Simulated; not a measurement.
CH4GeO2: single-point calculation

CH4GeO2, SMILES [OH][GeH]1[CH2][O]1, computed with RKS HSE06-d3bjatm/def2-SVP.

Some settings of this run were made unusual or wrong on purpose. The geometry was changed on purpose from one at this level: PBE0-D4/def2-TZVP. Figures and captions count atoms from 1; the log counts them from 0 in places.

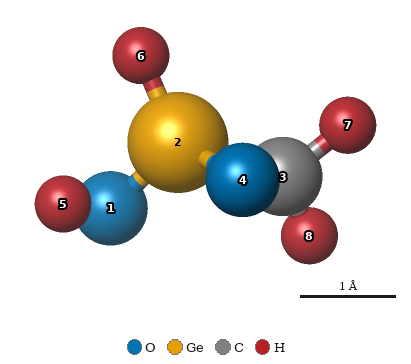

Figure 1. The input geometry (ball-and-stick view, seen at a tilt; atoms are numbered from 1 in the order of the input). Sticks mark near contacts.

### Input
```yaml
crystal:
  periodic: [false, false, false]
  atoms:
    - {symbol: O, position_ang: [-1.010734, 0.425620, -0.423335]}
    - {symbol: Ge, position_ang: [-0.151290, 0.308607, 0.187438]}
    - {symbol: C, position_ang: [0.694858, -0.380302, -0.216954]}
    - {symbol: O, position_ang: [0.170300, -0.826795, 0.418717]}
    - {symbol: H, position_ang: [-1.485114, 0.451435, -0.107895]}
    - {symbol: H, position_ang: [-0.137577, 1.024352, 0.876728]}
    - {symbol: H, position_ang: [1.533197, -0.291204, 0.004370]}
    - {symbol: H, position_ang: [0.745611, -0.656887, -0.905428]}
basis:
  gaussian: {orbitals: def2-SVP}
hamiltonian: {xc: {name: HSE06}, dispersion: d3bjatm}
output: {forces: true}
```

Launched with:
```bash
dft run in.yaml --threads 2 --pin off --events-out ev --progress --plain --max-ram 4352MiB
```

### What the program printed
```
Functional definition: HSE06
  name "HSE06"
  cite "Heyd, Scuseria & Ernzerhof, J. Chem. Phys. 118, 8207 (2003) doi:10.1063/1.1564060"
  cite "Krukau, Vydrov, Izmaylov & Scuseria, J. Chem. Phys. 125, 224106 (2006) doi:10.1063/1.2404663"
  cite "Heyd & Scuseria, J. Chem. Phys. 120, 7274 (2004) doi:10.1063/1.1668634"
  cite "Ernzerhof & Perdew, J. Chem. Phys. 109, 3313 (1998) doi:10.1063/1.476928"
  cite "Perdew, Burke & Ernzerhof, Phys. Rev. Lett. 77, 3865 (1996) doi:10.1103/PhysRevLett.77.3865"
  parent pbe
  parameter a = 0.25
  parameter omega = 0.11/bohr
  # The whole range is PBE's own exchange, as in plane waves. The composition of these papers is wPBEh.
  exchange = pbe_x - a*pbe_x_sr(omega) + a*exact_x_sr(omega)
  correlation = pbe_c
924 factors; integrals over basis functions are off by at most 5.9e-4 eV
69 factors; integrals over basis functions are off by at most 2.1e-7 eV
mean field evaluation 1: about -61560.6031 eV, gradient 1.2e2 eV
mean field evaluation 2: about -61520.5410 eV, gradient 1.9e2 eV
mean field evaluation 4: about -61584.8711 eV, gradient 1.3e1 eV
mean field evaluation 8: about -61585.3588 eV, gradient 1.2e0 eV
mean field evaluation 16: about -61585.3614 eV, gradient 5.2e-5 eV
mean field -61585.36135631 eV, -2263.2202857871 hartree, gradient 5.1e-5 eV, S^2 0.000000; 0 other end points of the search recorded, 0 dependent functions left out
the calculation of the forces begins
reference -61585.36138516 eV, -2263.2202868475 hartree; 29, 29 occupied and 65, 65 virtual orbitals, 924 factors
Total energy: -61585.45369320 eV, -2263.2236791051 hartree
Atom 0 at    -1.010734     0.425620    -0.423335 Å, force   -67.820741    15.884906  -154.532736 eV/Å
Atom 1 at    -0.151290     0.308607     0.187438 Å, force    59.983050    86.584248    91.947768 eV/Å
Atom 2 at     0.694858    -0.380302    -0.216954 Å, force    95.633587   -10.402544   -50.267634 eV/Å
Atom 3 at     0.170300    -0.826795     0.418717 Å, force   -20.661257  -113.235417    67.272245 eV/Å
Atom 4 at    -1.485114     0.451435    -0.107895 Å, force   -87.695811     5.482539    50.182739 eV/Å
Atom 5 at    -0.137577     1.024352     0.876728 Å, force     1.623966    26.521123    27.183857 eV/Å
Atom 6 at     1.533197    -0.291204     0.004370 Å, force    15.994816     1.750655     2.545756 eV/Å
Atom 7 at     0.745611    -0.656887    -0.905428 Å, force     2.942389   -12.585510   -34.331994 eV/Å
Dipole moment:    -0.278498     0.084936     0.014001 e Å
```

### Outcome

- outcome: converged
- total energy: −61585.4537 eV
- mean-field energy: −61585.3614 eV
- dispersion energy: −0.0923 eV
- SCF solution under orbital rotations: stable
- largest force (length of the vector): 169.506 eV/Å
- dipole moment: 1.40 D
- hardware: 2 threads of Arm Neoverse V2, 23 GiB of memory available, shared host
- wall time: 2.1 s (CPU time 4 s)
- peak memory: 0.19 GiB

### What went wrong

A setting was made wrong on purpose: squeeze. The run converged all the same; its numbers are those of the faulty input and shouldn't be used.
